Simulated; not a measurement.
## GaN: single-point calculation

- system: GaN (Cm, 4 atoms in the cell)
- method: DFT PBEsol, scalar-relativistic, plane waves, PAW, no spin polarisation

The structure derives from an entry of the Crystallography Open Database. It belongs to a series of runs on one base structure; here: atom 3 (N) moved by (-0.200, +0.200) A along y and z. Figures and captions count atoms from 1; the log counts them from 0 in places.

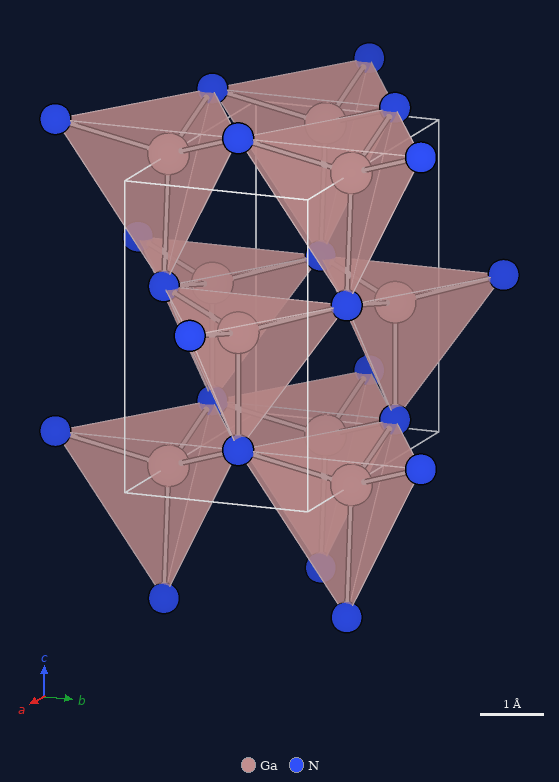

Fig. 1: The structure (polyhedral view of the cell 2 times as large as that of the calculation, set on its symmetry axes, seen slightly off an axis; polyhedra are completed across the faces of the cell).

### Input
```yaml
crystal:
  lattice:
    - [3.1825784872, 0.0, 0.0]
    - [-1.5912892436, 2.7561938194, 0.0]
    - [0.0, 0.0, 5.1854260795]
  atoms:
    - { symbol: Ga, position: [0.3333333333, 0.6666666667, 0.9991941071] }
    - { symbol: Ga, position: [0.6666666667, 0.3333333333, 0.4991941071] }
    - { symbol: "N", position: [0.2970514147, 0.5941028293, 0.4143755296] }
    - { symbol: "N", position: [0.6666666667, 0.3333333333, 0.8758058929] }
basis:
  ecutwfc: 420
kpoints:
  mp_grid: { grid: [12, 12, 6] }
hamiltonian:
  xc: pbesol
scf:
  occupations: { method: gaussian, width: 0.05 }
output:
  forces: true
  stress: true
  eigenvalues: true
  write_density: true
  write_potential: true
  elf: true
  volumetric_format: npy
```

Run as:
```bash
dft run input.yaml --threads 2 --pin off --max-ram 5120MiB --backend cpu --events-out ev --progress --plain --runs-dir out
```

### The program's output
```
Engine: dft, x86_64-unknown-linux-gnu
Pseudopotentials: kind: paw
Pseudopotential: Ga, paw, valence charge 13, recommended cutoff 420 eV (normal), Ga.paw
Pseudopotential: N, paw, valence charge 5, recommended cutoff 420 eV (normal), N.paw
Functional definition: PBEsol
  exchange = pbesol_x
  correlation = pbesol_c
Crystal: 4 atoms, lattice volume = 45.486 Å³
Basis set: ecut = 420 eV, 893 PW (Γ), exchange–correlation on 48×48×72 points (8 copies of the dense FFT grid, shifted against one another)
Bands: 22, of which v1, the nominal top of the filled ones, is band 18 counted from 1 (17 counted from 0)
Symmetry: 2 space group operations
Space group: Cm (ITA 8), of the structure as read, at distance tolerance 3.6e-5 Å
k-points: 242 of 864 (time reversal used)
Non-local potential: Ga, projectors of the file, l = 0: 2, l = 1: 2, l = 2: 3, l = 3: 1
Non-local potential: N, projectors of the file, l = 0: 2, l = 1: 2, l = 2: 1
PAW form: soft (Blöchl's): semilocal exchange-correlation on the pseudo side does not see the compensation charge
PAW frozen core: Ga, regenerated for the run's functional, and the local potential with it (the file was generated under x = pbe(κ = 0.804, μ = 0.2195149727645171), c = pbe(β = 0.06672455060314922))
PAW frozen core: N, regenerated for the run's functional, and the local potential with it (the file was generated under x = pbe(κ = 0.804, μ = 0.2195149727645171), c = pbe(β = 0.06672455060314922))
PAW one-centre angular grid: Ga, 590 points (default); XC on 64 Gauss nodes
PAW one-centre angular grid: N, 110 points (default); XC on 64 Gauss nodes
Initial density: superposition of atomic densities (neutral atoms: chi_scale 0, normalization atom), corrected by the library's trained network
Initial wavefunctions: pseudopotential atomic-orbital guess
Functional: x = pbesol(κ = 0.804, μ = 0.12345679012345678), c = pbesol(β = 0.046)
SCF iter   1: F=—  HF=-8245.130922 eV  |F-HF|=—  |Δ(HF+E_count)|=         —  Δρ=1.22e-2  dr2=6.80e-2  ethr=1.77e-3  ⟨swp⟩=5.1  Hψ=21578  notcnv=0
preconditioner: auto → Resta (q_TF=auto, 2.624 Å⁻¹)  ε∞=5.1  [insulator: Δε(μ)=1.613 eV  Ē_g=16.413 eV  σ=0.050 eV  W_gap=1.00  n_scr=22 (ndim 8)  ℏωp=33.0 eV  f_vac=0.009  D(μ)=0.00/eV (n_scr^D=0)  ε∞_Penn≈5.1]
SCF iter   2: F=—  HF=-8245.112440 eV  |F-HF|=—  |Δ(HF+E_count)|=   1.85e-2  Δρ=1.88e-3  dr2=1.60e-3  ethr=1.89e-4  ⟨swp⟩=2.1  Hψ=9407  notcnv=0
SCF iter   3: F=—  HF=-8245.112296 eV  |F-HF|=—  |Δ(HF+E_count)|=   1.44e-4  Δρ=9.10e-4  dr2=2.88e-4  ethr=4.46e-6  ⟨swp⟩=2.2  Hψ=7170  notcnv=0
SCF iter   4: F=—  HF=-8245.112316 eV  |F-HF|=—  |Δ(HF+E_count)|=   2.06e-5  Δρ=1.85e-4  dr2=1.63e-5  ethr=8.01e-7  ⟨swp⟩=2.1  Hψ=9712  notcnv=0
SCF iter   5: F=—  HF=-8245.112306 eV  |F-HF|=—  |Δ(HF+E_count)|=   1.00e-5  Δρ=1.03e-4  dr2=3.47e-6  ethr=4.53e-8  ⟨swp⟩=2.0  Hψ=9513  notcnv=0
SCF iter   6: F=—  HF=-8245.112308 eV  |F-HF|=—  |Δ(HF+E_count)|=   1.72e-6  Δρ=3.40e-5  dr2=5.17e-7  ethr=9.64e-9  ⟨swp⟩=2.0  Hψ=9332  notcnv=0
SCF iter   7: F=-8245.112308 eV  HF=-8245.112308 eV  |F-HF|=4.20e-9  |Δ(HF+E_count)|=  6.00e-10  Δρ=1.07e-5  dr2=5.29e-8  ethr=2.78e-10  ⟨swp⟩=9.0  Hψ=38091  notcnv=0
SCF 1 converged in 7 iterations: F = -8245.112308 eV  dr2 = 5.29e-8
  Residual-converged pass: ⟨swp⟩=1.0  Hψ=6293  notcnv=0  max |occ|·‖R‖ = 7.1e-9 eV (tolerance 1.0e-8 eV)  dr2=5.29e-8  dr2_onsite=4.53e-9  max |Δocc| = 4.0e-137
  greatest PAW one-centre occupation: 0.996 electrons in one spin orbital (limit 2), on the Ga atom at site 1 (counted from 0), in its partial waves of l = 2
```

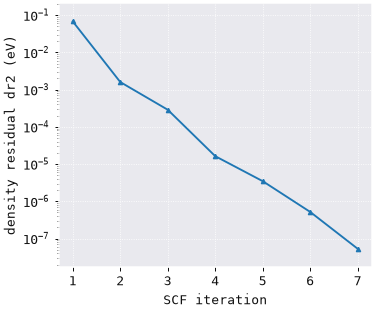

Fig. 2: Convergence of the self-consistent field: density residual dr2 against the SCF iteration. The residual falls at every step.

```
SCF converged after 7 iterations
Free energy (F): -8245.112308 eV
Harris-Foulkes:  -8245.112308 eV  (|F-HF|=4.20e-9)
Internal energy: -8245.112308 eV  (E = F + TS)
E sigma→0 (E₀):  -8245.112308 eV
Fermi energy:    10.588379 eV
--- Per-component energies (eV) ---
  E_band       = -14.343627
  E_kinetic    = 494.490602
  E_local      = -3913.832574  (includes V_loc(G=0)·N_el)
  E_nonlocal   = 951.093862
  E_hartree    = 1797.670303
  E_xc         = -255.784072
  E_vxc        = -268.204847  (∫ρ·V_xc dr)
  E_paw        = -4151.453742  (= ΣΔE_a)
  E_vpaw       = -873.228321  (= ΣTr[D̂ρ^β])
  E_aug_tail   = -0.000000  (compensation charges beyond the density's cutoff)
  E_ewald      = -3169.078840
  E_core_change = 1.782153  (= ΣΔE_core)
  E_smearing   = -0.000000  (= −TS)
  E_closure    = 0.000000  (closes the sum)
  Σ components = -8245.112308   (vs F -8245.112308, Δ=0.00e0)
--- Forces (eV/Å), atoms counted from 1 ---
  atom   1  Ga     0.00000000    -0.25519890     0.54942299
  atom   2  Ga     0.00000000    -2.30885724     1.12243051
  atom   3  N      0.00000000     2.67360623    -2.87632192
  atom   4  N      0.00000000    -0.10948804     1.20439111
  max |Σ_I F_I| component: 7.73e-5 eV/Å
--- Stress (GPa, compression-positive) ---
       17.045175       0.000000       0.000000
        0.000000      -1.443891      -2.094096
        0.000000      -2.094098      -1.936508
  P = ⅓ Tr σ = 4.5549 GPa (45.549 kbar)
--- Band table (eV; the first three rows and the last of 242) ---
  k-point 0: bands = ["-6.5465", "-5.6131", "-3.9530", "-3.9295", "-3.8952", "-3.8764", "-3.7687", "-3.6995", "-3.6869", "-3.5133", "-3.4828", "-2.1482", "2.7502", "8.0825", "8.8748", "9.4563", "9.6664", "9.7350", "11.4417", "13.7758", "18.1771", "19.4355"]
  k-point 1: bands = ["-6.4773", "-5.6401", "-3.9518", "-3.9309", "-3.9009", "-3.8650", "-3.7643", "-3.6888", "-3.6815", "-3.5150", "-3.4841", "-2.4113", "3.2428", "8.1331", "8.8952", "8.9180", "9.3945", "9.6389", "12.1445", "13.8376", "17.8571", "19.3626"]
  k-point 2: bands = ["-6.3055", "-5.7241", "-3.9472", "-3.9336", "-3.9141", "-3.8477", "-3.7187", "-3.6706", "-3.6603", "-3.5190", "-3.4870", "-2.9143", "4.4294", "7.4754", "8.2527", "9.0120", "9.2523", "9.5536", "13.1381", "13.9466", "17.1461", "19.1658"]
  k-point 241: bands = ["-5.3861", "-5.3531", "-3.8466", "-3.8157", "-3.7920", "-3.7005", "-3.6889", "-3.6435", "-3.5726", "-3.5212", "-2.2764", "-2.0022", "2.9603", "3.7140", "6.0992", "6.4144", "8.0010", "8.4243", "14.5447", "15.7814", "16.5613", "17.6680"]
```

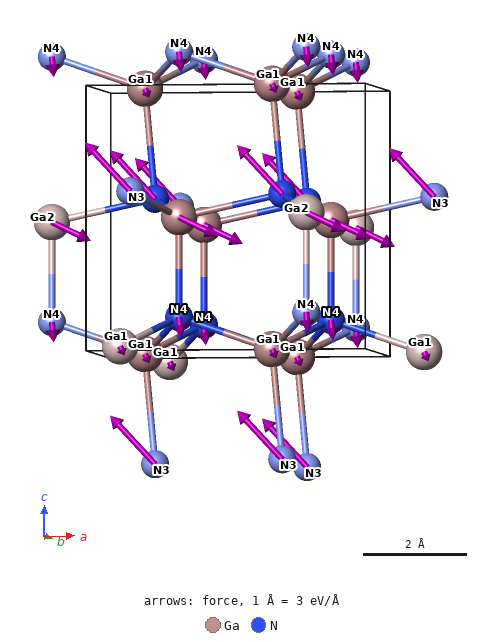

Fig. 3: Forces on the atoms as pink arrows (ball-and-stick view of the cell 2 times as large as that of the calculation, set on its symmetry axes, seen at an oblique angle; neighbours outside the cell are drawn fainter; atoms are numbered from 1 in the order of the input). The largest act on N3 (3.93 eV/Å); Ga2 (2.57 eV/Å); N4 (1.21 eV/Å). The geometry is not a stationary point of this energy.

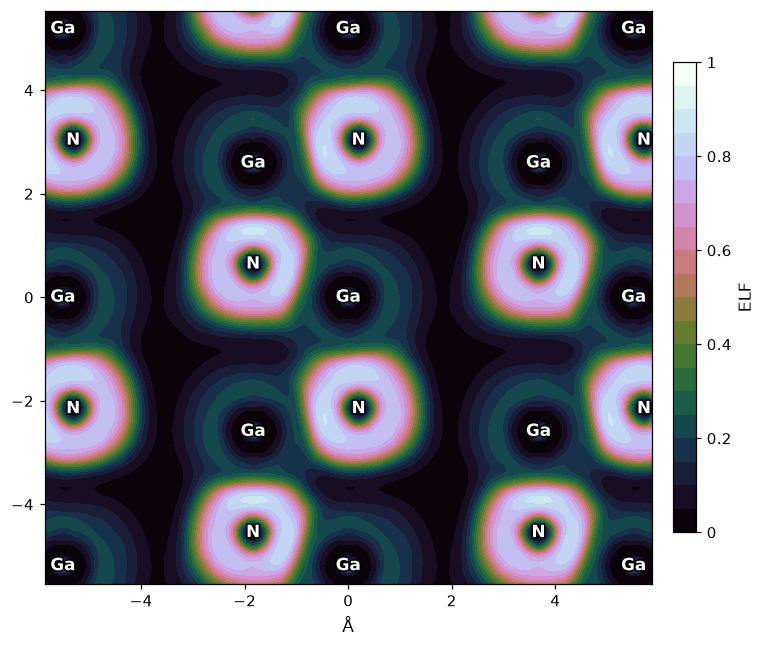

Fig. 4: ELF on the (010) plane of the conventional cell. Atoms in the plane: Ga and N. Ga–N (1.95 Å): the ELF is about 0.50 at the midpoint. Ga–N (2.08 Å): the ELF is about 0.40 at the midpoint. The fields are those of the smooth PAW valence density.

### Results in brief

```csv
quantity,value
outcome,converged
space group (tolerance 0.01 Å),Cm (8)
electrons treated,36
free energy,−8245.1123 eV
Fermi energy,10.588 eV
gap on the k-point mesh,1.71 eV
pressure,4.55 GPa
largest force (length of the vector),3.927 eV/Å
hardware,"2 threads of Intel Xeon @ 2.70GHz, 189 GiB of memory available, shared host"
wall time,27 s (CPU time 52 s)
peak memory,0.55 GiB
```
